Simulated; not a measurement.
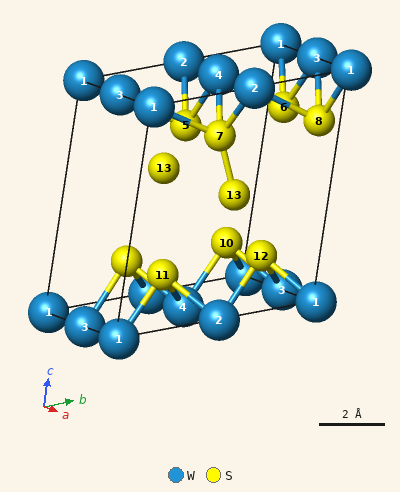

Figure 1. The structure (ball-and-stick view of the cell of the calculation, seen slightly off an axis; atoms are numbered from 1 in the order of the input). Near neighbours in the crystal (not all of them lie inside the picture): W has 6 S at 2.39 to 2.43 Å; S has 3 W at 2.41 to 2.43 Å; S has 1 S at 1.94 Å and 3 W at 2.39 Å; S has 1 S at 1.94 Å.

# Run report: W₄S₉, single-point calculation

- system: W₄S₉ (defect cell, 13 atoms in the cell)
- method: DFT, PBE, plane waves, PAW, no spin polarisation

The structure derives from a Materials Project entry. Figures and captions count atoms from 1; the log counts them from 0 in places.

### The input
```yaml
crystal:
  lattice:
    - [3.187747423, 5.5213404984, 0.0]
    - [6.375494846, 0.0, 0.0]
    - [3.187747423, 1.8404468328, -7.4744429926]
  atoms:
    - { symbol: W, position: [-0.0074289374, 0.0214941859, 0.9932065066] }
    - { symbol: W, position: [-0.0073495382, 0.5299010935, 0.9933954504] }
    - { symbol: W, position: [0.4916798166, 0.0290564558, 0.9874475124] }
    - { symbol: W, position: [0.4839322103, 0.5298952885, 0.9933778093] }
    - { symbol: S, position: [0.393158806, 0.4339262549, 0.7796086765] }
    - { symbol: S, position: [0.3931625295, 0.9304770941, 0.7795422238] }
    - { symbol: S, position: [0.8893757223, 0.4271673675, 0.7939819049] }
    - { symbol: S, position: [0.8966705017, 0.9304684546, 0.7795494114] }
    - { symbol: S, position: [0.2561302046, 0.2858687467, 0.2017492526] }
    - { symbol: S, position: [0.2560762979, 0.7935695001, 0.201537342] }
    - { symbol: S, position: [0.754158018, 0.291468211, 0.2000712785] }
    - { symbol: S, position: [0.748660323, 0.7935702547, 0.2015612981] }
    - { symbol: S, position: [0.9750713024, 0.5159104207, 0.5341267856] }
basis:
  ecutwfc: 420
  xc_grid: 2
kpoints:
  mp_grid: { grid: [3, 3, 3], shift: [0.0, 0.0, 0.0] }
hamiltonian:
  xc: pbe
scf:
  occupations: { method: gaussian, width: 0.02 }
  eigensolver: { kind: davidson }
output:
  forces: true
  eigenvalues: true
```

Hardware: 4 threads of Arm Neoverse V1, 24 GiB of memory available, shared host.

Launched with:
```bash
dft run input.yaml --threads 4 --pin off --max-ram 10240MiB --backend cpu --events-out ev --progress --plain --runs-dir out
```

### Output
```
Engine: dft, aarch64-unknown-linux-gnu
Pseudopotentials: kind: paw
Pseudopotential: W, paw, valence charge 14, recommended cutoff 420 eV (normal), W.paw
Pseudopotential: S, paw, valence charge 6, recommended cutoff 420 eV (normal), S.paw
Functional definition: PBE
  parameter kappa = 0.804
  parameter beta = 0.06672455060314922
  exchange = pbe_x(kappa = kappa, mu = beta*pi^2/3)
  correlation = pbe_c(beta = beta)
Crystal: 13 atoms, lattice volume = 263.110 Å³
Basis set: ecut = 420 eV, 5185 PW (Γ), exchange–correlation on 90×90×120 points (8 copies of the dense FFT grid, shifted against one another)
Bands: 68, of which v1, the nominal top of the filled ones, is band 55 counted from 1 (54 counted from 0)
Symmetry: 1 space group operations
Space group: P1 (ITA 1), of the structure as read, at distance tolerance 6.4e-5 Å
k-points: 14 of 27 (time reversal used)
Non-local potential: W, projectors of the file, l = 0: 3, l = 1: 2, l = 2: 2, l = 3: 1
Non-local potential: S, projectors of the file, l = 0: 2, l = 1: 2, l = 2: 2
PAW form: soft (Blöchl's): semilocal exchange-correlation on the pseudo side does not see the compensation charge
PAW one-centre angular grid: W, 590 points (default); XC on 64 Gauss nodes
PAW one-centre angular grid: S, 110 points (default); XC on 64 Gauss nodes
Initial density: superposition of atomic densities (neutral atoms: chi_scale 0, normalization atom), corrected by the library's trained network
Initial wavefunctions: pseudopotential atomic-orbital guess
Functional: x = pbe(κ = 0.804, μ = 0.2195149727645171), c = pbe(β = 0.06672455060314922)
SCF iter   1: F=—  HF=-49666.294893 eV  |F-HF|=—  |Δ(HF+E_count)|=         —  Δρ=5.68e-3  dr2=1.11e-1  ethr=1.77e-3  ⟨swp⟩=6.6  Hψ=4073  notcnv=0
preconditioner: auto → Resta (q_TF=auto, 2.359 Å⁻¹)  ε∞=6.8  [insulator: Δε(μ)=1.464 eV  Ē_g=8.375 eV  σ=0.020 eV  W_gap=1.00  n_scr=64 (ndim 8)  ℏωp=20.2 eV  f_vac=0.123  D(μ)=0.00/eV (n_scr^D=0)  ε∞_Penn≈6.8]
SCF iter   2: F=—  HF=-49666.291706 eV  |F-HF|=—  |Δ(HF+E_count)|=   3.19e-3  Δρ=2.78e-3  dr2=1.38e-2  ethr=1.01e-4  ⟨swp⟩=4.9  Hψ=2381  notcnv=0  defer=5
SCF iter   3: F=—  HF=-49666.297477 eV  |F-HF|=—  |Δ(HF+E_count)|=   5.77e-3  Δρ=1.35e-3  dr2=3.46e-3  ethr=1.26e-5  ⟨swp⟩=4.3  Hψ=1943  notcnv=0
automatic band count: iteration 3 solves 62 bands in place of 68: the levels show a gap, and the empty bands left out lie too high to hold charge; the band table lists the bands solved (type scf.n_extra_bands for more)
SCF iter   4: F=—  HF=-49666.299558 eV  |F-HF|=—  |Δ(HF+E_count)|=   2.08e-3  Δρ=3.52e-4  dr2=6.55e-4  ethr=3.15e-6  ⟨swp⟩=3.1  Hψ=2113  notcnv=0
SCF iter   5: F=—  HF=-49666.299596 eV  |F-HF|=—  |Δ(HF+E_count)|=   3.75e-5  Δρ=1.69e-4  dr2=1.75e-4  ethr=5.95e-7  ⟨swp⟩=3.9  Hψ=1908  notcnv=0
SCF iter   6: F=—  HF=-49666.299631 eV  |F-HF|=—  |Δ(HF+E_count)|=   3.55e-5  Δρ=8.62e-5  dr2=4.75e-5  ethr=1.59e-7  ⟨swp⟩=3.9  Hψ=1997  notcnv=0
SCF iter   7: F=—  HF=-49666.299611 eV  |F-HF|=—  |Δ(HF+E_count)|=   2.00e-5  Δρ=3.10e-5  dr2=5.43e-6  ethr=4.32e-8  ⟨swp⟩=3.1  Hψ=1762  notcnv=0
SCF iter   8: F=—  HF=-49666.299616 eV  |F-HF|=—  |Δ(HF+E_count)|=   5.34e-6  Δρ=1.67e-5  dr2=1.75e-6  ethr=4.94e-9  ⟨swp⟩=4.8  Hψ=2288  notcnv=0
SCF iter   9: F=—  HF=-49666.299617 eV  |F-HF|=—  |Δ(HF+E_count)|=   8.04e-8  Δρ=6.15e-6  dr2=2.39e-7  ethr=1.59e-9  ⟨swp⟩=3.7  Hψ=1896  notcnv=0
SCF iter  10: F=—  HF=-49666.299617 eV  |F-HF|=—  |Δ(HF+E_count)|=   5.21e-8  Δρ=4.34e-6  dr2=1.32e-7  ethr=2.17e-10  ⟨swp⟩=4.3  Hψ=2192  notcnv=0
SCF iter  11: F=-49666.299617 eV  HF=-49666.299617 eV  |F-HF|=2.55e-8  |Δ(HF+E_count)|=   1.51e-9  Δρ=2.23e-6  dr2=3.57e-8  ethr=1.20e-10  ⟨swp⟩=2.6  Hψ=1647  notcnv=0
SCF 1 converged in 11 iterations: F = -49666.299617 eV  dr2 = 3.57e-8
  Residual-converged pass: ⟨swp⟩=4.0  Hψ=2182  notcnv=0  max |occ|·‖R‖ = 6.3e-6 eV (tolerance 6.7e-6 eV)  dr2=2.56e-8  dr2_onsite=5.40e-10  max |Δocc| = 0.0e0
  greatest PAW one-centre occupation: 1.000 electrons in one spin orbital (limit 2), on the W atom at site 2 (counted from 0), in its partial waves of l = 0
```

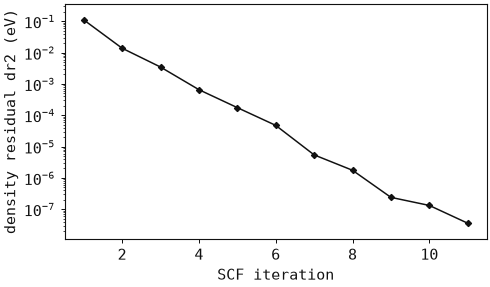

Figure 2. Convergence of the self-consistent field: density residual dr2 against the SCF iteration. The residual falls at every step.

```
SCF converged after 11 iterations
Free energy (F): -49666.299617 eV
Harris-Foulkes:  -49666.299617 eV  (|F-HF|=2.55e-8)
Internal energy: -49666.299617 eV  (E = F + TS)
E sigma→0 (E₀):  -49666.299617 eV
Fermi energy:    9.553235 eV
--- Per-component energies (eV) ---
  E_band       = -984.839851
  E_kinetic    = 2772.494390
  E_local      = -10067.940249  (includes V_loc(G=0)·N_el)
  E_nonlocal   = 258.252099
  E_hartree    = 4172.306573
  E_xc         = -1944.958503
  E_vxc        = -1746.563766  (∫ρ·V_xc dr)
  E_paw        = -39653.019723  (= ΣΔE_a)
  E_vpaw       = -545.691586  (= ΣTr[D̂ρ^β])
  E_aug_tail   = -0.000240  (compensation charges beyond the density's cutoff)
  E_ewald      = -5203.433963
  E_smearing   = -0.000000  (= −TS)
  E_closure    = 0.000000  (closes the sum)
  Σ components = -49666.299617   (vs F -49666.299617, Δ=0.00e0)
--- Forces (eV/Å), atoms counted from 1 ---
  atom   1  W     -0.00136495     0.00177611     0.00187743
  atom   2  W      0.00261218    -0.00520440     0.00144339
  atom   3  W     -0.00259345     0.00117197     0.00306808
  atom   4  W      0.00658976     0.00009169     0.00165600
  atom   5  S      0.00251195    -0.00145994     0.00091730
  atom   6  S     -0.00016021     0.00136044    -0.00267394
  atom   7  S     -0.00067341     0.00021811     0.00010910
  atom   8  S     -0.00110363    -0.00045971    -0.00218310
  atom   9  S      0.00060800    -0.00056110     0.00141049
  atom  10  S     -0.00039090     0.00000237    -0.00272122
  atom  11  S      0.00195840    -0.00101782    -0.00020834
  atom  12  S     -0.00025127     0.00030155    -0.00196061
  atom  13  S     -0.00774005     0.00377806    -0.00075062
  max |Σ_I F_I| component: 1.60e-5 eV/Å
--- Band table (eV; the first three rows and the last of 14) ---
  k-point 0: bands = ["-65.3197", "-65.3052", "-65.3015", "-65.3009", "-29.8127", "-29.7780", "-29.7779", "-29.5970", "-29.5485", "-29.5479", "-29.5388", "-29.5323", "-29.5317", "-29.5205", "-29.4562", "-29.4561", "-7.1078", "-5.6415", "-4.3919", "-4.0106", "-4.0092", "-3.9497", "-3.7839", "-3.7838", "-2.1578", "1.8898", "1.9180", "1.9182", "2.5486", "3.0526", "3.2257", "3.2262", "3.6875", "4.2215", "4.2232", "5.0411", "5.0412", "5.2087", "5.5386", "5.6681", "5.6687", "6.3501", "6.3520", "6.7096", "6.7105", "6.7179", "7.0851", "7.0867", "7.4016", "7.4774", "7.5068", "7.5076", "8.5262", "8.5286", "8.5687", "11.3795", "11.4116", "11.4125", "11.4489", "11.4499", "11.5747", "11.5747"]
  k-point 1: bands = ["-65.3197", "-65.3052", "-65.3015", "-65.3009", "-29.8127", "-29.7780", "-29.7779", "-29.5970", "-29.5485", "-29.5479", "-29.5388", "-29.5323", "-29.5317", "-29.5204", "-29.4562", "-29.4561", "-7.0722", "-5.7278", "-4.3970", "-4.0153", "-4.0139", "-3.9159", "-3.7790", "-3.7789", "-2.0961", "1.8817", "1.9159", "1.9168", "2.3398", "3.2742", "3.2754", "3.3904", "3.6553", "4.1471", "4.1502", "5.0222", "5.0224", "5.2054", "5.2755", "5.6665", "5.6670", "6.2703", "6.2728", "6.7370", "6.8262", "6.8293", "7.1400", "7.1405", "7.4112", "7.5120", "7.5881", "7.5884", "8.4219", "8.4239", "8.5423", "11.3506", "11.3506", "11.3817", "11.4630", "11.4647", "11.6056", "11.6062"]
  k-point 2: bands = ["-65.3159", "-65.3074", "-65.3032", "-65.3009", "-29.7645", "-29.7370", "-29.7065", "-29.5906", "-29.5818", "-29.5753", "-29.5512", "-29.5393", "-29.5345", "-29.5337", "-29.5156", "-29.4743", "-6.9796", "-5.4211", "-4.5821", "-4.2558", "-4.0349", "-4.0292", "-3.8761", "-3.7682", "-2.1159", "2.3328", "2.4028", "2.5767", "2.9574", "3.2292", "3.2407", "3.3826", "4.0240", "4.1988", "4.3612", "4.6397", "4.8653", "4.9875", "5.2520", "5.4363", "5.5550", "5.7496", "6.0678", "6.1778", "6.2932", "6.5705", "6.5754", "6.8532", "7.1162", "7.3182", "7.7346", "7.7607", "8.1423", "8.4466", "8.6532", "10.6078", "11.0254", "11.0496", "11.1476", "11.2774", "11.3259", "11.4511"]
  k-point 13: bands = ["-65.3121", "-65.3091", "-65.3062", "-65.3001", "-29.7073", "-29.6977", "-29.6473", "-29.6463", "-29.6409", "-29.5621", "-29.5603", "-29.5532", "-29.5425", "-29.5254", "-29.5135", "-29.5113", "-6.9134", "-4.9658", "-4.9546", "-4.6014", "-4.0987", "-4.0787", "-3.7972", "-3.6630", "-2.0786", "2.5127", "2.7741", "2.9767", "3.2422", "3.2831", "3.5506", "3.8789", "3.9855", "4.0709", "4.3050", "4.4269", "4.6412", "4.7027", "4.9889", "5.0866", "5.1263", "5.2789", "5.8609", "6.1363", "6.1985", "6.2874", "6.7370", "7.0989", "7.1781", "7.6257", "7.6458", "7.7250", "8.0835", "8.3184", "8.8337", "10.2721", "10.3419", "10.7384", "10.9149", "11.0914", "11.3261", "11.4245"]
```

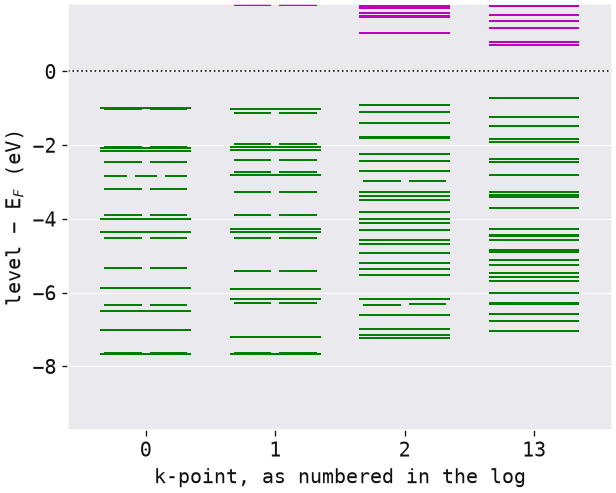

Figure 3. Kohn–Sham levels near the Fermi level (dotted) at the few k-points that the log prints; levels within 0.02 eV of each other stand side by side. Among these points the highest filled and lowest empty levels are 1.44 eV apart, which is the gap on the mesh.

### Key numbers

```tsv
quantity	value
outcome	converged
electrons treated	110
free energy	−49666.2996 eV
Fermi energy	9.553 eV
gap on the k-point mesh	1.43 eV
largest force (length of the vector)	0.009 eV/Å
wall time	13 s (CPU time 52 s)
peak memory	0.75 GiB
```

Settings chosen away from the usual ones: scf.eigensolver.kind set to davidson. Spin–orbit coupling is left out, which matters for W.
